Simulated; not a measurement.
## What a change does: single-point calculation on GdNi

System: GdNi (4 atoms in the cell).
Method of the first run: DFT r2SCAN, scalar-relativistic, plane waves, PAW, spin-polarised.

The structure derives from an entry of the Crystallography Open Database. Text and figures count atoms from 1; the logs count them from 0 in places.

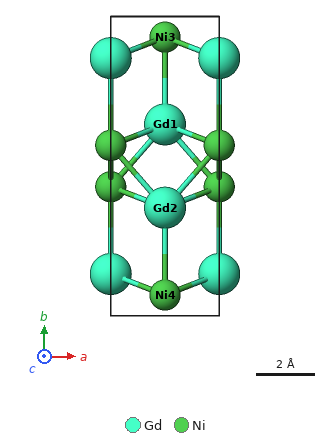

**Figure 1.** The structure as given in the input (ball-and-stick view of the cell 2 times as large as that of the calculation, set on its symmetry axes, along the c axis; atoms are numbered from 1 in the order of the input). Near neighbours in the crystal (not all of them lie inside the picture): Gd has 7 Ni at 2.87 to 3.03 Å; Ni has 7 Gd at 2.87 to 3.03 Å and 2 Ni at 2.53 Å.

## Input file, the first run
```yaml
crystal:
  lattice:
    - [1.8842836768, -5.1965142031, 0.0]
    - [1.8842836768, 5.1965142031, 0.0]
    - [0.0, 0.0, 4.1575999621]
  atoms:
    - { symbol: Gd, position: [0.8608069292, 0.1391930708, 0.25], spin: 7.0 }
    - { symbol: Gd, position: [0.1391930708, 0.8608069292, 0.75], spin: -7.0 }
    - { symbol: Ni, position: [0.5691402515, 0.4308597485, 0.25], spin: 0.8 }
    - { symbol: Ni, position: [0.4308597485, 0.5691402515, 0.75], spin: -0.8 }
basis:
  ecutwfc: 500
  ecutrho_ratio: 4
kpoints:
  mp_grid: { grid: [12, 12, 10] }
hamiltonian:
  xc: r2scan
scf:
  occupations: { method: gaussian, width: 0.05 }
  lower_state_search: "off"
output:
  forces: true
  stress: true
  eigenvalues: true
  populations: true
magnetization:
  spin_polarized: true
```

Command:
```bash
dft run input.yaml --threads 4 --pin off --max-ram 10240MiB --backend cpu --events-out ev --progress --plain --runs-dir out
```

Hardware: 4 threads of Intel Xeon (Sapphire Rapids), 32 GiB of memory available, shared host.

## Output, shortened to warnings, some set-up lines, iterations and results (the first run)
```
Basis set: ecut = 500 eV, 2059 PW (Γ), exchange–correlation on 180×180×128 points (64 copies of the dense FFT grid, shifted against one another)
Symmetry: 4 space group operations
k-points: 258 of 1440 (time reversal used)
Initial density: superposition of atomic densities (chi_scale 0.1, normalization cell)
[...]
SCF iter   1: F=-30352.407115 eV  HF=-30379.864135 eV  |F-HF|=2.75e1  |Δ(HF+E_count)|=         —  Δρ=2.60e-1 (↑2.60e-1 ↓2.60e-1)  dr2=3.86e1  dr2_τ=8.55e-1  dr2_m=4.25e1  …
SCF iter   2: F=-30382.419768 eV  HF=-30379.044479 eV  |F-HF|=3.38e0  |Δ(HF+E_count)|=   8.20e-1  Δρ=1.82e-1 (↑1.82e-1 ↓1.82e-1)  dr2=2.64e0  dr2_τ=3.51e-1  dr2_m=2.38e1  …
SCF iter   3: F=-30380.592297 eV  HF=-30381.807262 eV  |F-HF|=1.21e0  |Δ(HF+E_count)|=    2.76e0  Δρ=1.33e-1 (↑1.33e-1 ↓1.33e-1)  dr2=5.29e0  dr2_τ=1.62e-1  dr2_m=1.26e1  …
SCF iter   4: F=-30383.395814 eV  HF=-30382.732934 eV  |F-HF|=6.63e-1  |Δ(HF+E_count)|=   9.26e-1  Δρ=9.64e-2 (↑9.64e-2 ↓9.64e-2)  dr2=1.22e0  dr2_τ=7.43e-2  dr2_m=6.40e0  …
SCF iter   5: F=-30383.883573 eV  HF=-30383.460475 eV  |F-HF|=4.23e-1  |Δ(HF+E_count)|=   7.28e-1  Δρ=7.00e-2 (↑7.00e-2 ↓7.00e-2)  dr2=6.08e-1  dr2_τ=3.59e-2  dr2_m=3.48e0  …
[... 13 lines ...]
SCF iter  19: F=-30384.261098 eV  HF=-30384.261101 eV  |F-HF|=2.63e-6  |Δ(HF+E_count)|=   4.44e-6  Δρ=4.49e-5 (↑4.49e-5 ↓4.48e-5)  dr2=4.87e-6  dr2_τ=6.73e-9  dr2_m=1.78e-7  …
SCF iter  20: F=-30384.261102 eV  HF=-30384.261101 eV  |F-HF|=4.16e-7  |Δ(HF+E_count)|=   3.87e-7  Δρ=1.54e-5 (↑1.54e-5 ↓1.54e-5)  dr2=2.36e-7  dr2_τ=1.17e-9  dr2_m=8.64e-8  …
SCF iter  21: F=-30384.261101 eV  HF=-30384.261102 eV  |F-HF|=1.45e-6  |Δ(HF+E_count)|=   1.07e-6  Δρ=3.29e-5 (↑3.29e-5 ↓3.29e-5)  dr2=2.63e-6  dr2_τ=3.10e-9  dr2_m=1.20e-8  …
SCF iter  22: F=-30384.261102 eV  HF=-30384.261102 eV  |F-HF|=7.32e-8  |Δ(HF+E_count)|=   6.21e-8  Δρ=5.43e-6 (↑5.43e-6 ↓5.35e-6)  dr2=4.54e-8  dr2_τ=2.71e-10  dr2_m=6.23e-9  …
SCF 1 converged in 22 iterations: F = -30384.261102 eV  dr2 = 4.54e-8
this state was not tested for a lower state beside it, because the mixer in use, unlike msr1, does not test its closes by its own steps (another_mixer; see scf.mixing.algorithm and scf.lower_state_search)
SCF converged after 22 iterations
Magnetization: 0.0000 μB (36.0000 up, 36.0000 down)
Absolute magnetization: 14.7270 μB (∫|ρ↑−ρ↓|, with the PAW one-centre terms)
Spin contamination: 7.1830 ħ² per cell (⟨S²⟩ above its minimum at these occupations)
Per-site moments (μB) at R_I (Å): [(7.078591930331526, 1.184002712315943), (-7.0785919665795225, 1.184002712315943), (-0.0071213835109810095, 1.0424764333880399), (0.007121443044956364, 1.0424764333880399)]
Free energy (F): -30384.261102 eV
Harris-Foulkes:  -30384.261102 eV  (|F-HF|=7.32e-8)
Internal energy: -30384.258058 eV  (E = F + TS)
E sigma→0 (E₀):  -30384.259580 eV
Entropy (-TS):   -0.003045 eV (-0.761 meV/atom)
Fermi energy:    14.847773 eV
--- Per-component energies (eV) ---
  E_band       = -711.483742
  E_kinetic    = 1378.016373
  E_local      = -12535.899520  (includes V_loc(G=0)·N_el)
  E_nonlocal   = 1854.248598
  E_hartree    = 5334.112840
  E_xc         = -609.070154
  E_vxc        = -801.046259  (∫ρ·V_xc dr)
  E_paw        = -16230.531662  (= ΣΔE_a)
  E_vpaw       = -1323.539006  (= ΣTr[D̂ρ^β])
  E_aug_tail   = 0.000463  (compensation charges beyond the density's cutoff)
  E_vtau       = 48.489881  (kinetic-family band-sum trace: ∫τ·v_τ [+ j·A + Jᵃ·Aᵃ] dr)
  E_ewald      = -9575.213509
  E_core_change = 0.078513  (= ΣΔE_core)
  E_smearing   = -0.003045  (= −TS)
  E_closure    = 0.000000  (closes the sum)
  Σ components = -30384.261102   (vs F -30384.261102, Δ=0.00e0)
--- Forces (eV/Å), atoms counted from 1 ---
  atom   1  Gd     0.00000000    -0.07804988     0.00000000
  atom   2  Gd     0.00000000     0.07805100     0.00000000
  atom   3  Ni     0.00000000    -0.03896962     0.00000000
  atom   4  Ni     0.00000000     0.03897104     0.00000000
  max |Σ_I F_I| component: 2.54e-6 eV/Å
--- Stress (GPa, compression-positive) ---
       -0.236399       0.000000       0.000000
        0.000000      -0.250410       0.000000
        0.000000       0.000000       0.140550
  P = ⅓ Tr σ = -0.1154 GPa (-1.154 kbar)
--- Löwdin populations: 4 sites ---
  site symbol       q [e]    m [muB]
     0     Gd     18.0306     7.3223
     1     Gd     18.0306    -7.3223
     2     Ni     17.7850    -0.0037
     3     Ni     17.7850     0.0037
  spilling = 0.005121 (of n_electrons = 72.000000)
```

For the second run the input was changed thus:
```diff
-    - { symbol: Gd, position: [0.1391930708, 0.8608069292, 0.75], spin: -7.0 }
-    - { symbol: Ni, position: [0.5691402515, 0.4308597485, 0.25], spin: 0.8 }
+    - { symbol: Gd, position: [0.1391930708, 0.8608069292, 0.75], spin: 7.0 }
+    - { symbol: Ni, position: [0.5691402515, 0.4308597485, 0.25], spin: -0.8 }
```

Predict how the results change.

With the same functional and potentials, the second run lies 14.3 meV per atom lower. The net moment of the cell goes from 0.00 to 14.91 μB. The largest force goes from 0.078 to 0.002 eV/Å. The SCF takes 24 iterations against 22.

## Output, shortened to warnings, some set-up lines, iterations and results (the second run)
```
Basis set: ecut = 500 eV, 2059 PW (Γ), exchange–correlation on 180×180×128 points (64 copies of the dense FFT grid, shifted against one another)
Symmetry: 8 space group operations
k-points: 258 of 1440
Initial density: superposition of atomic densities (chi_scale 0.1, normalization cell)
[...]
SCF iter   1: F=-30352.595246 eV  HF=-30379.832422 eV  |F-HF|=2.72e1  |Δ(HF+E_count)|=         —  Δρ=2.78e-1 (↑2.37e-1 ↓2.78e-1)  dr2=3.82e1  dr2_τ=8.10e-1  dr2_m=4.19e1  …
SCF iter   2: F=-30382.489252 eV  HF=-30379.112388 eV  |F-HF|=3.38e0  |Δ(HF+E_count)|=   7.20e-1  Δρ=1.94e-1 (↑1.68e-1 ↓1.94e-1)  dr2=2.65e0  dr2_τ=3.59e-1  dr2_m=2.39e1  …
SCF iter   3: F=-30380.950516 eV  HF=-30381.877868 eV  |F-HF|=9.27e-1  |Δ(HF+E_count)|=    2.77e0  Δρ=1.39e-1 (↑1.26e-1 ↓1.39e-1)  dr2=4.93e0  dr2_τ=1.62e-1  dr2_m=1.26e1  …
SCF iter   4: F=-30383.849892 eV  HF=-30382.812393 eV  |F-HF|=1.04e0  |Δ(HF+E_count)|=   9.35e-1  Δρ=9.88e-2 (↑9.05e-2 ↓9.88e-2)  dr2=7.56e-1  dr2_τ=7.45e-2  dr2_m=6.39e0  …
SCF iter   5: F=-30383.884030 eV  HF=-30383.553851 eV  |F-HF|=3.30e-1  |Δ(HF+E_count)|=   7.41e-1  Δρ=7.08e-2 (↑7.08e-2 ↓6.88e-2)  dr2=7.05e-1  dr2_τ=3.62e-2  dr2_m=3.44e0  …
[... 15 lines ...]
SCF iter  21: F=-30384.318357 eV  HF=-30384.318357 eV  |F-HF|=2.50e-8  |Δ(HF+E_count)|=   9.17e-6  Δρ=3.24e-6 (↑3.24e-6 ↓1.89e-6)  dr2=1.03e-8  dr2_τ=3.86e-10  dr2_m=7.68e-10 …
SCF iter  22: F=-30384.318357 eV  HF=-30384.318357 eV  |F-HF|=2.50e-7  |Δ(HF+E_count)|=   2.86e-7  Δρ=2.52e-6 (↑2.52e-6 ↓2.47e-6)  dr2=1.20e-8  dr2_τ=2.30e-10  dr2_m=2.44e-10 …
SCF iter  23: F=-30384.318357 eV  HF=-30384.318357 eV  |F-HF|=6.58e-8  |Δ(HF+E_count)|=   1.98e-7  Δρ=1.16e-6 (↑9.73e-7 ↓1.16e-6)  dr2=1.66e-9  dr2_τ=1.19e-10  dr2_m=2.69e-10 …
SCF iter  24: F=-30384.318357 eV  HF=-30384.318357 eV  |F-HF|=1.76e-9  |Δ(HF+E_count)|=   7.48e-8  Δρ=5.56e-7 (↑5.27e-7 ↓5.56e-7)  dr2=2.96e-10  dr2_τ=1.41e-11  …
SCF 1 converged in 24 iterations: F = -30384.318357 eV  dr2 = 2.96e-10
this state was not tested for a lower state beside it, because the mixer in use, unlike msr1, does not test its closes by its own steps (another_mixer; see scf.mixing.algorithm and scf.lower_state_search)
SCF converged after 24 iterations
Magnetization: 14.9115 μB (43.4558 up, 28.5442 down)
Absolute magnetization: 15.6573 μB (∫|ρ↑−ρ↓|, with the PAW one-centre terms)
Spin contamination: 0.1494 ħ² per cell (⟨S²⟩ above its minimum at these occupations)
Per-site moments (μB) at R_I (Å): [(7.1632624310156325, 1.184002712315943), (7.163262431015632, 1.184002712315943), (-0.16660701847749787, 1.0424764333880399), (-0.16660701847749754, 1.0424764333880399)]
Free energy (F): -30384.318357 eV
Harris-Foulkes:  -30384.318357 eV  (|F-HF|=1.76e-9)
Internal energy: -30384.315427 eV  (E = F + TS)
E sigma→0 (E₀):  -30384.316892 eV
Entropy (-TS):   -0.002930 eV (-0.733 meV/atom)
Fermi energy:    14.890360 eV
--- Per-component energies (eV) ---
  E_band       = -712.518398
  E_kinetic    = 1378.889572
  E_local      = -12535.206465  (includes V_loc(G=0)·N_el)
  E_nonlocal   = 1853.579138
  E_hartree    = 5333.411503
  E_xc         = -609.459484
  E_vxc        = -801.704758  (∫ρ·V_xc dr)
  E_paw        = -16230.395158  (= ΣΔE_a)
  E_vpaw       = -1323.487094  (= ΣTr[D̂ρ^β])
  E_aug_tail   = 0.000463  (compensation charges beyond the density's cutoff)
  E_vtau       = 48.587107  (kinetic-family band-sum trace: ∫τ·v_τ [+ j·A + Jᵃ·Aᵃ] dr)
  E_ewald      = -9575.213509
  E_core_change = 0.078513  (= ΣΔE_core)
  E_smearing   = -0.002930  (= −TS)
  E_closure    = 0.000000  (closes the sum)
  Σ components = -30384.318357   (vs F -30384.318357, Δ=0.00e0)
--- Forces (eV/Å), atoms counted from 1 ---
  atom   1  Gd     0.00000000    -0.00100853     0.00000000
  atom   2  Gd     0.00000000     0.00100853     0.00000000
  atom   3  Ni     0.00000000     0.00205500     0.00000000
  atom   4  Ni     0.00000000    -0.00205500     0.00000000
  max |Σ_I F_I| component: 4.34e-19 eV/Å
--- Stress (GPa, compression-positive) ---
       -0.029140       0.000000       0.000000
        0.000000      -0.018447       0.000000
        0.000000       0.000000       0.004380
  P = ⅓ Tr σ = -0.0144 GPa (-0.144 kbar)
--- Löwdin populations: 4 sites ---
  site symbol       q [e]    m [muB]
     0     Gd     18.0231     7.5979
     1     Gd     18.0231     7.5979
     2     Ni     17.7910    -0.1898
     3     Ni     17.7910    -0.1898
  spilling = 0.005164 (of n_electrons = 72.000000)
```

## The two runs side by side

```csv
quantity,the first run,the second run
outcome,converged,converged
free energy per atom (eV),−7596.0653,−7596.0796
"energy per atom, smearing taken to zero (eV)",−7596.0649,−7596.0792
gap on the mesh (eV),0.00,0.00
net moment of the cell (μB),0.00,14.91
absolute moment of the cell (μB),14.73,15.66
pressure (GPa),−0.12,−0.01
largest force (eV/Å),0.078,0.002
SCF iterations,22,24
irreducible k-points,258,258
plane waves at Γ,2059,2059
wall time (shared host),3.2 min,2.4 min
```

For both runs: Warnings: the state was not tested for a lower one.
